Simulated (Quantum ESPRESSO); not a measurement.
# Neighbours in K₂OsBr₆, shell by shell

K₂OsBr₆ (space group Fm3̄m, No. 225); a = 10.422 Å. Cell and atoms were relaxed with PBE in Quantum ESPRESSO.

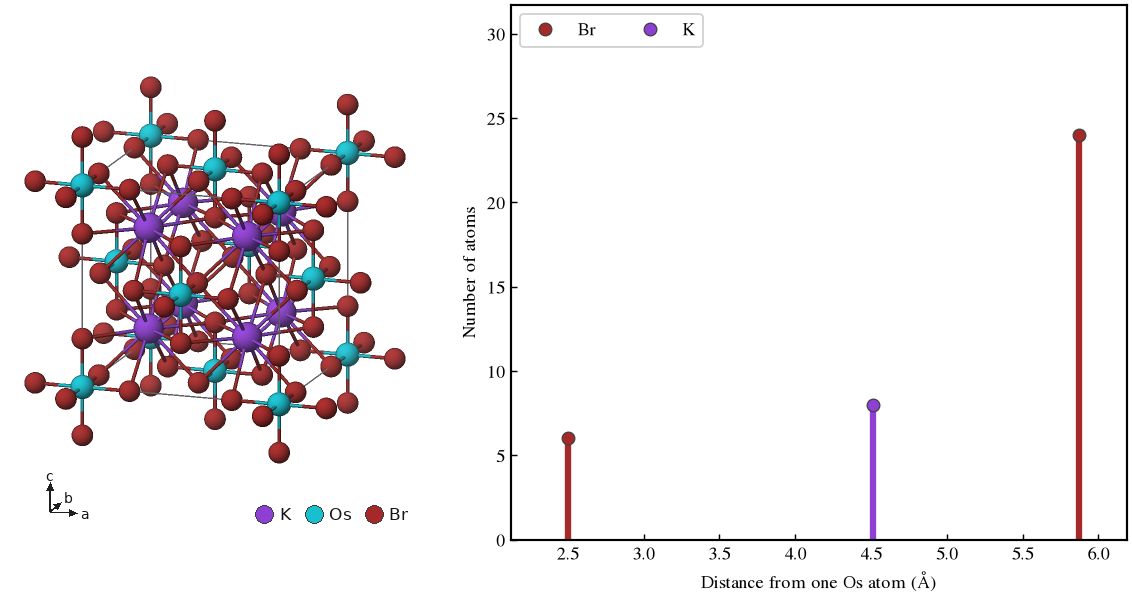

Counting outward from one Os, the atoms come in shells: 6 Br at 2.50 Å, 8 K at 4.51 Å and 24 Br at 5.87 Å. These are the distances at which a pair distribution function of the crystal peaks.

| distance (Å) | element | atoms |
| --- | --- | --- |
| 2.500 | Br | 6 |
| 4.513 | K | 8 |
| 5.874 | Br | 24 |

Whether K₂OsBr₆ takes this structure at room conditions isn't tested here.

The run (Quantum ESPRESSO's pw.x, cell relaxation, PBE, K2OsBr6, 9 atoms, k-mesh 4×4×4, cutoff 612.3 eV) took 7.7 min on 4 MPI ranks of Arm Neoverse V2, shared host.

[This study's Quantum ESPRESSO runs used version 7.5.]
